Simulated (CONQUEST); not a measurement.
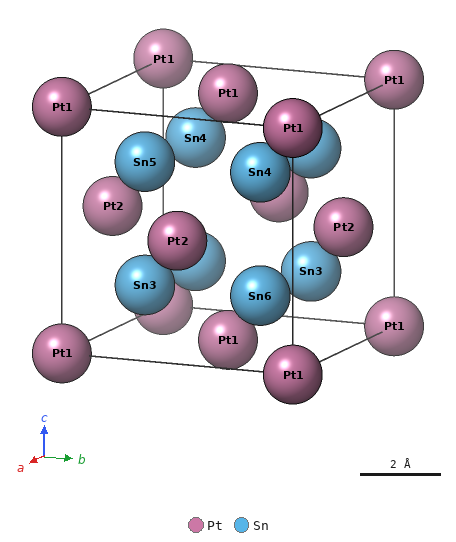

Fig. 1: The input geometry (spheres-only view of the cell 2 times as large as that of the calculation, set on its symmetry axes, seen slightly off an axis; atoms are numbered from 1 in the order of the input).

Run report: Sn$_{2}$Pt, single-point calculation at one volume of an equation of state

The run: single-point calculation at one volume of an equation of state of Sn$_{2}$Pt (Fm-3m, 6 atoms in the cell). Method and program: Kohn-Sham DFT of a periodic cell, PBE, PseudoDojo NC PBE, no spin polarisation (CONQUEST 1.3).

The structure derives from an entry of the Crystallography Open Database. It belongs to a series of runs on one base structure; here: volume scaled by 0.98.

Output:
```
Simulation cell dimensions:     8.5277 a0 x     8.5277 a0 x    12.0600 a0

      Atomic coordinates (a0)
         Atom         X         Y         Z  Species
            1    0.0000    0.0000    0.0000        1
            2    4.2639    4.2639    6.0300        1
            3    0.0000    4.2639    3.0150        2
            4    4.2639    0.0000    9.0450        2
            5    0.0000    4.2639    9.0450        2
            6    4.2639    0.0000    3.0150        2

         Monkhorst-Pack mesh:   4 x   4 x   3 gamma-centred
        This calculation includes non-local pseudopotentials,
         with a maximum core radius of      7.58370955

    Job title: Sn2Pt
    Job to be run: static calculation

    Ground state search:
      Support functions represented with PAO basis
      1:1 PAO to SF mapping
      Non-spin-polarised electrons
      Solving for the K matrix using diagonalisation
      Using Fermi-Dirac smearing

    Integration grid size:     48 x   48 x   60

    Integration grid spacing:  0.178 a0 x 0.178 a0 x 0.201 a0

    Number of species:  2
    --------------------------------------------------------
    |   #  mass (au)  Charge (e)  SF Rad (a0)  NSF  Label  |
    --------------------------------------------------------
    |   1    195.080      18.000        7.638   19  Pt     |
    |   2    118.710      14.000        7.839   18  Sn     |
    --------------------------------------------------------
          SCF tolerance:                 0.00000100
          SCF iterations:               100

    The functional used will be GGA PBE96

           radial cut-off to be used is taken to be max PAO cut-off radius for this species:    7.292804

           greatest ang. mom. for making density from PAOs:  2

           radial cut-off to be used is taken to be max PAO cut-off radius for this species:    7.583710

           greatest ang. mom. for making density from PAOs:  2
    Minimum blocs/proc is     2160. Maximum blocs/proc is     2160
    set_atom_dens: In set_atomic_density, electrons :      92.000000000000
 matrix_size & matrix_size_padH =          110         110

    Screened ion int: energy:    -437.491307400619 Ha

    new_SC_potl: Starting.  Tolerance:  0.10000E-05

    PulayMixSC: Starting Pulay mixing, A_up =  0.500 A_dn =  0.500
    PulayMixSC: Spin non-polarised calculation.
          Harris-Foulkes Energy            :      -576.452206294648704 Ha
          GroundState Energy (E-(1/2)TS)   :      -576.452517625352698 Ha
          Free Energy (E-TS)               :      -576.452828956056692 Ha
          DFT Total Energy                 :      -576.380476674280089 Ha
          Total number of electrons        :        91.999999999994543
    PulayMixSC: Pulay iteration     1 residual:              0.17097E-02
          Harris-Foulkes Energy            :      -576.430020622634174 Ha
          GroundState Energy (E-(1/2)TS)   :      -576.430420391029543 Ha
          Free Energy (E-TS)               :      -576.430820159424911 Ha
          DFT Total Energy                 :      -576.388822250555222 Ha
          Total number of electrons        :        92.000057074868351
    PulayMixSC: Pulay iteration     2 residual:              0.70762E-03
          Harris-Foulkes Energy            :      -576.422922858816719 Ha
          GroundState Energy (E-(1/2)TS)   :      -576.423260594410749 Ha
          Free Energy (E-TS)               :      -576.423598330004893 Ha
          DFT Total Energy                 :      -576.403817894559779 Ha
          Total number of electrons        :        92.000079694601197
    PulayMixSC: Pulay iteration     3 residual:              0.66379E-03
          Harris-Foulkes Energy            :      -576.417984419502318 Ha
          GroundState Energy (E-(1/2)TS)   :      -576.418372208173537 Ha
          Free Energy (E-TS)               :      -576.418759996844756 Ha
          DFT Total Energy                 :      -576.417949968790253 Ha
          Total number of electrons        :        92.000102812928901
    PulayMixSC: Pulay iteration     4 residual:              0.73171E-04
          Harris-Foulkes Energy            :      -576.417964279209173 Ha
          GroundState Energy (E-(1/2)TS)   :      -576.418351079157333 Ha
          Free Energy (E-TS)               :      -576.418737879105493 Ha
          DFT Total Energy                 :      -576.417960111843968 Ha
          Total number of electrons        :        92.000109444055937
    PulayMixSC: Pulay iteration     5 residual:              0.81666E-05
          Harris-Foulkes Energy            :      -576.417962746362605 Ha
          GroundState Energy (E-(1/2)TS)   :      -576.418350580502306 Ha
          Free Energy (E-TS)               :      -576.418738414641894 Ha
          DFT Total Energy                 :      -576.417957337051575 Ha
          Total number of electrons        :        92.000108932087599
    PulayMixSC: Pulay iteration     6 residual:              0.88558E-05
          Harris-Foulkes Energy            :      -576.417962900306520 Ha
          GroundState Energy (E-(1/2)TS)   :      -576.418350014626412 Ha
          Free Energy (E-TS)               :      -576.418737128946418 Ha
          DFT Total Energy                 :      -576.417962900294924 Ha
          Total number of electrons        :        92.000110130541984
    PulayMixSC: Pulay iteration     7 residual:              0.14665E-06
    PulayMixSC: Reached SCF tolerance of  0.14665E-06 after      7 iterations
      | Number of electrons      =        92.000110
      |* band energy as 2Tr[K.H] =       -90.383307816541205 Ha
      |  screened ion-ion energy =      -437.491307400618894 Ha
      |  Ha correction           =         2.693209052811933 Ha
      |  XC correction           =       -51.236560912328059 Ha
      | GS Energy as E-(1/2)TS   =      -576.418350014626412 Ha
      | Free Energy as E-TS      =      -576.418737128946418 Ha
      |* Harris-Foulkes energy   =      -576.417962900306520 Ha
      |* DFT total energy        =      -576.417962900294924 Ha
      |  estimated accuracy      =        -0.000000000011596 Ha

    force: Forces on atoms (Ha/a0)
    force:  Atom   X              Y              Z
    force:     1  -0.0000000000  -0.0000000000   0.0000000000
    force:     2  -0.0000000000  -0.0000000000   0.0000000000
    force:     3  -0.0000000000  -0.0000000000  -0.0000000000
    force:     4  -0.0000000000  -0.0000000000   0.0000000000
    force:     5  -0.0000000000   0.0000000000   0.0000000000
    force:     6  -0.0000000000  -0.0000000000  -0.0000000000

    force: Maximum force :        0.00000000(Ha/a0) on atom         6 in z direction
    force: Force Residual:        0.00000000 Ha/a0
    force: Total stress:        -10.76415244     0.00000000     0.00000000 GPa
                             0.00000000   -10.76415244    -0.00000000
                             0.00000000    -0.00000000    -9.02336956
    force: Average pressure:     10.18389148 GPa

    force: Finished force
    get_E_and_F: Change in energy during last step of electronic optimisation: -0.15394E-06

    BIBLIOGRAPHY: Please consider citing the following references in the conquest.bib file

    CONQUEST:         Bowler2002pt, Miyazaki2004, Nakata2020
    Basis:            Bowler2019
    DM:               Bowler:2006xr
    Pseudopotentials: Hamann2013, Bowler2019
    XC functional:    Perdew1996
```

File coords.dat:
```
    8.5277087588     0.0000000000     0.0000000000
    0.0000000000     8.5277087588     0.0000000000
    0.0000000000     0.0000000000    12.0600013829
6
  0.0000000000   0.0000000000   0.0000000000 1 T T T
  0.5000000000   0.5000000000   0.5000000000 1 T T T
  0.0000000000   0.5000000000   0.2500000000 2 T T T
  0.5000000000   0.0000000000   0.7500000000 2 T T T
  0.0000000000   0.5000000000   0.7500000000 2 T T T
  0.5000000000   0.0000000000   0.2500000000 2 T T T
```

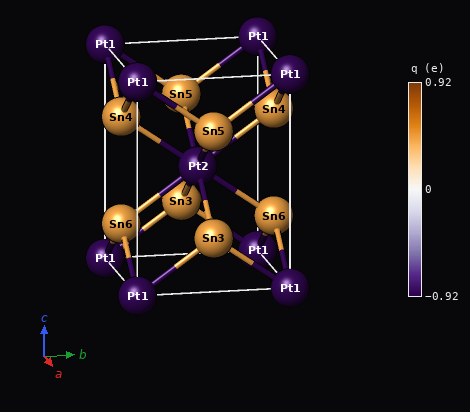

Fig. 2: Mulliken charges, as the colour of each atom (ball-and-stick view of the cell of the calculation, seen slightly off an axis; atoms are numbered from 1 in the order of the input). By element: Pt −0.88 and Sn +0.44 e.

This output came from the following input.

Input:
```
IO.Title Sn2Pt
IO.Coordinates coords.dat
IO.FractionalAtomicCoords T
IO.Iprint 2
IO.Iprint_init 1
General.NumberOfSpecies 2
General.PseudopotentialType hamann
AtomMove.TypeOfRun static
AtomMove.FullStress T
Grid.PointsAlongX 48
Grid.PointsAlongY 48
Grid.PointsAlongZ 60
DM.SolutionMethod diagon
Diag.MPMesh T
Diag.GammaCentred T
Diag.MPMeshX 4
Diag.MPMeshY 4
Diag.MPMeshZ 3
Diag.kT 0.00183747
minE.SCTolerance 1e-6
SC.MaxIters 100
IO.AtomChargeOutput T
%block ChemicalSpeciesLabel
1 195.080 Pt
2 118.710 Sn
%endblock
```

Launched with:
```bash
OMP_NUM_THREADS=1 Conquest
```

Summary:

- outcome: converged
- space group (tolerance 0.01 Å): Fm-3m (225)
- electrons treated: 92
- free energy: −15685.1529 eV
- Fermi energy: −3.943 eV
- gap on the k-point mesh: none (metallic)
- pressure: 10.18 GPa
- largest force (length of the vector): under 0.001 eV/Å
- hardware: 1 thread of Intel Xeon (Granite Rapids), 64 GiB of memory available, shared host
- wall time: 55 s
- peak memory: 1.3 GiB

Remarks:

Spin–orbit coupling is left out, which matters for Pt. The cell is under a pressure of 10.2 GPa at this level, so it is not at its equilibrium volume.
